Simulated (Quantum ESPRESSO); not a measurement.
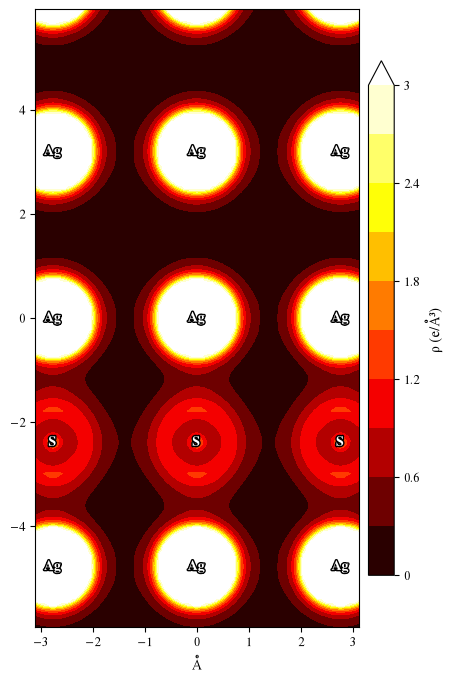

The picture shows: Ag$_{3}$S. Valence electron density on the (010) plane of the conventional cell.

Space group P4/mmm; a generated structure, not necessarily the stable one; not relaxed (largest force 1.4 eV/Å).

The calculation used Quantum ESPRESSO, Kohn-Sham DFT of a periodic cell, PBE, SSSP 1.3 efficiency PBE.

In a pseudopotential calculation such maps are meaningful between the atoms, not at the nuclei.

```cif
data_structure
_symmetry_space_group_name_H-M 'P 1'
_symmetry_Int_Tables_number 1
_cell_length_a 2.7622
_cell_length_b 2.7622
_cell_length_c 11.1709
_cell_angle_alpha 90.000
_cell_angle_beta 90.000
_cell_angle_gamma 90.000
_cell_volume 85.23
loop_
_atom_site_label
_atom_site_type_symbol
_atom_site_fract_x
_atom_site_fract_y
_atom_site_fract_z
_atom_site_occupancy
Ag1 Ag 0.00000 0.00000 0.21363 1
Ag2 Ag 0.00000 0.00000 0.50000 1
Ag3 Ag 0.00000 0.00000 0.78637 1
S1 S 0.00000 0.00000 0.00000 1
```

**Read the bonding off the picture.**

- The plane passes through Ag and S nuclei.
- Ag–S (2.39 Å): the density is about 0.52 e/Å³ at the midpoint.
- Between the atoms the lowest density in this plane is 0.05 e/Å³.

Run time: the PBE single point behind this (4 atoms in its input) took 1.9 min of wall time on one thread of Intel Xeon Platinum 8488C (Sapphire Rapids). The host was shared with other jobs. The version of Quantum ESPRESSO was 7.5.
